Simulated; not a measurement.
# What a change does: single-point calculation on K2S

System: K2S (Fm-3m, 6 atoms in the cell).
Method of the first run: DFT PBE, scalar-relativistic, plane waves, PAW, no spin polarisation.

The structure derives from a Materials Project entry. Text and figures count atoms from 1; the logs count them from 0 in places.

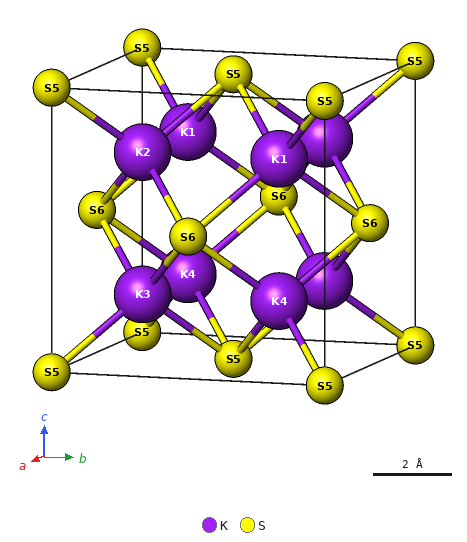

Figure 1. The structure as given in the input (ball-and-stick view of the cell 2 times as large as that of the calculation, set on its symmetry axes, seen slightly off an axis; atoms are numbered from 1 in the order of the input).

### The input, the first run
```yaml
crystal:
  lattice:
    - [3.7310389628, 3.7310389628, 0.0]
    - [-3.7310389628, 3.7310389628, 0.0]
    - [0.0, 0.0, 7.4620779256]
  atoms:
    - { symbol: K, position: [0.5, 0.0, 0.75] }
    - { symbol: K, position: [0.0, 0.5, 0.75] }
    - { symbol: K, position: [0.0, 0.5, 0.25] }
    - { symbol: K, position: [0.5, 0.0, 0.25] }
    - { symbol: S, position: [0.0, 0.0, 0.0] }
    - { symbol: S, position: [0.5, 0.5, 0.5] }
basis:
  ecutwfc: 420
kpoints:
  mp_grid: { grid: [6, 6, 4] }
  band_path: { path: [VBM, CBM], npoints: 2 }
hamiltonian:
  xc: pbe
scf:
  occupations: { method: gaussian, width: 0.02 }
output:
  forces: true
  stress: true
  eigenvalues: true
checkpoint:
  read: start.run
  write: ck
  compress: false
  write_wavefunctions: false
  write_every: 100000
```

Hardware: 1 thread of an Arm (aarch64) CPU, shared host.

### Output, shortened to warnings, some set-up lines, iterations and results (the first run)
```
Basis set: ecut = 420 eV, 4129 PW (Γ), exchange–correlation on 72×72×100 points (8 copies of the dense FFT grid, shifted against one another)
Symmetry: 32 space group operations
k-points: 30 of 144
Initial density: read from a saved state, or passed on in memory by an earlier SCF of this step, an earlier step, the calling program or the single point that the run made first
[...]
SCF iter   1: F=—  HF=-7961.718940 eV  |F-HF|=—  |Δ(HF+E_count)|=         —  Δρ=1.31e-6  dr2=7.43e-9  ethr=7.16e-8  ⟨swp⟩=3.2  Hψ=7056  notcnv=0
SCF iter   2: F=-7961.718940 eV  HF=-7961.718940 eV  |F-HF|=1.24e-8  |Δ(HF+E_count)|=   1.06e-8  Δρ=8.35e-7  dr2=3.39e-9  ethr=1.55e-11  ⟨swp⟩=6.7  Hψ=3658  notcnv=0
SCF 1 converged in 2 iterations: F = -7961.718940 eV  dr2 = 3.39e-9
NSCF: frozen V_eff on 40 k-points
NSCF: frozen V_eff on 40 k-points
NSCF: frozen V_eff on 40 k-points
NSCF: frozen V_eff on 40 k-points
NSCF: frozen V_eff on 10 k-points
NSCF: frozen V_eff on 10 k-points
NSCF: frozen V_eff on 5 k-points
NSCF: frozen V_eff on 5 k-points
NSCF: frozen V_eff on 5 k-points
NSCF: frozen V_eff on 3 k-points
SCF converged after 2 iterations
Free energy (F): -7961.718940 eV
Harris-Foulkes:  -7961.718940 eV  (|F-HF|=1.24e-8)
Internal energy: -7961.718940 eV  (E = F + TS)
E sigma→0 (E₀):  -7961.718940 eV
Fermi energy:    3.633116 eV
--- Per-component energies (eV) ---
  E_band       = -462.012978
  E_kinetic    = 1230.952735
  E_local      = -2779.027532  (includes V_loc(G=0)·N_el)
  E_nonlocal   = 107.352749
  E_hartree    = 970.557697
  E_xc         = -736.885212
  E_vxc        = -836.986657  (∫ρ·V_xc dr)
  E_paw        = -4327.948070  (= ΣΔE_a)
  E_vpaw       = -125.420906  (= ΣTr[D̂ρ^β])
  E_aug_tail   = -0.000009  (compensation charges beyond the density's cutoff)
  E_ewald      = -2426.721298
  E_smearing   = -0.000000  (= −TS)
  E_closure    = -0.000000  (closes the sum)
  Σ components = -7961.718940   (vs F -7961.718940, Δ=0.00e0)
--- Forces (eV/Å), atoms counted from 1 ---
  atom   1  K      0.00000000     0.00000000     0.00000000
  atom   2  K     -0.00000000     0.00000000     0.00000000
  atom   3  K      0.00000000     0.00000000    -0.00000000
  atom   4  K     -0.00000000     0.00000000     0.00000000
  atom   5  S      0.00000000     0.00000000     0.00000000
  atom   6  S      0.00000000     0.00000000     0.00000000
  max |Σ_I F_I| component: 6.94e-18 eV/Å
--- Stress (GPa, compression-positive) ---
        0.005751      -0.000000       0.000000
        0.000000       0.005751       0.000000
        0.000000       0.000000       0.005742
  P = ⅓ Tr σ = 0.0057 GPa (0.057 kbar)
```

For the second run the input was changed thus:
```diff
-    - [3.7310389628, 3.7310389628, 0.0]
-    - [-3.7310389628, 3.7310389628, 0.0]
-    - [0.0, 0.0, 7.4620779256]
+    - [3.7870045472, 3.7870045472, 0.0]
+    - [-3.7870045472, 3.7870045472, 0.0]
+    - [0.0, 0.0, 7.3949192242]
```

Predict how the results change.

With the same functional and potentials, the second run lies 1.8 meV per atom higher. The gap on the mesh goes from 2.32 to 2.25 eV. The pressure goes from 0.01 to −0.36 GPa. The volume per atom goes from 34.63 to 35.35 Å³. The plane waves at Γ go from 4129 to 4137.

### Output, shortened to warnings, some set-up lines, iterations and results (the second run)
```
Basis set: ecut = 420 eV, 4137 PW (Γ), exchange–correlation on 72×72×100 points (8 copies of the dense FFT grid, shifted against one another)
Symmetry: 32 space group operations
k-points: 30 of 144
Initial density: read from a saved state, or passed on in memory by an earlier SCF of this step, an earlier step, the calling program or the single point that the run made first
[...]
SCF iter   1: F=—  HF=-7961.708126 eV  |F-HF|=—  |Δ(HF+E_count)|=         —  Δρ=4.68e-7  dr2=1.60e-10  ethr=8.09e-8  ⟨swp⟩=3.2  Hψ=7059  notcnv=0
SCF iter   2: F=-7961.708126 eV  HF=-7961.708126 eV  |F-HF|=5.46e-11  |Δ(HF+E_count)|=   1.44e-8  Δρ=2.60e-7  dr2=7.61e-11  ethr=1.00e-12  ⟨swp⟩=6.4  Hψ=3663  notcnv=0
SCF 1 converged in 2 iterations: F = -7961.708126 eV  dr2 = 7.61e-11
NSCF: frozen V_eff on 40 k-points
NSCF: frozen V_eff on 40 k-points
NSCF: frozen V_eff on 40 k-points
NSCF: frozen V_eff on 20 k-points
NSCF: frozen V_eff on 11 k-points
NSCF: frozen V_eff on 10 k-points
NSCF: frozen V_eff on 5 k-points
NSCF: frozen V_eff on 5 k-points
NSCF: frozen V_eff on 3 k-points
SCF converged after 2 iterations
Free energy (F): -7961.708126 eV
Harris-Foulkes:  -7961.708126 eV  (|F-HF|=5.46e-11)
Internal energy: -7961.708126 eV  (E = F + TS)
E sigma→0 (E₀):  -7961.708126 eV
Fermi energy:    3.490438 eV
--- Per-component energies (eV) ---
  E_band       = -469.264995
  E_kinetic    = 1230.059021
  E_local      = -2804.760239  (includes V_loc(G=0)·N_el)
  E_nonlocal   = 107.259860
  E_hartree    = 980.005110
  E_xc         = -736.512252
  E_vxc        = -836.481205  (∫ρ·V_xc dr)
  E_paw        = -4327.888164  (= ΣΔE_a)
  E_vpaw       = -125.352305  (= ΣTr[D̂ρ^β])
  E_aug_tail   = -0.000010  (compensation charges beyond the density's cutoff)
  E_ewald      = -2409.871452
  E_smearing   = -0.000000  (= −TS)
  E_closure    = -0.000000  (closes the sum)
  Σ components = -7961.708126   (vs F -7961.708126, Δ=0.00e0)
--- Forces (eV/Å), atoms counted from 1 ---
  atom   1  K     -0.00000000     0.00000000    -0.00000000
  atom   2  K     -0.00000000    -0.00000000     0.00000000
  atom   3  K     -0.00000000     0.00000000    -0.00000000
  atom   4  K     -0.00000000     0.00000000     0.00000000
  atom   5  S     -0.00000000    -0.00000000     0.00000000
  atom   6  S     -0.00000000     0.00000000    -0.00000000
  max |Σ_I F_I| component: 6.94e-18 eV/Å
--- Stress (GPa, compression-positive) ---
       -0.547960      -0.000000       0.000000
       -0.000000      -0.547960       0.000000
        0.000000       0.000000       0.013269
  P = ⅓ Tr σ = -0.3609 GPa (-3.609 kbar)
```

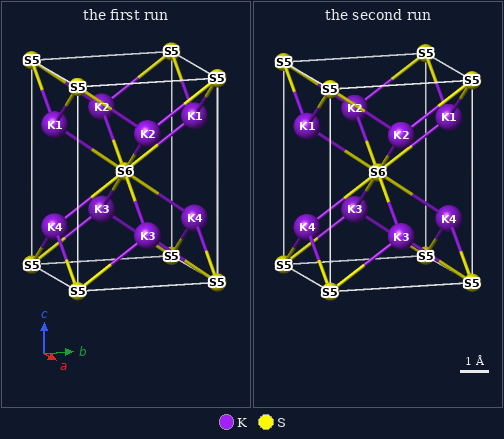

Figure 2. The two input geometries at one scale (ball-and-stick view of the cell of the calculation, seen slightly off an axis). The atoms keep their places relative to the cell (all moves are under 0.005 Å). The volume changes by +2.1 %, with a = b 5.276 → 5.356 Å (+1.5 %), c 7.462 → 7.395 Å (−0.9 %). Among the contacts that change: K1–S5 3.231 → 3.254 Å.

### The two runs side by side

```csv
quantity,the first run,the second run
outcome,converged,converged
free energy per atom (eV),−1326.9532,−1326.9514
gap on the mesh (eV),2.32,2.25
pressure (GPa),0.01,−0.36
volume per atom (Å³),34.63,35.35
largest force (eV/Å),0.000,0.000
irreducible k-points,30,30
plane waves at Γ,4129,4137
wall time (shared host),62 s,55 s
```
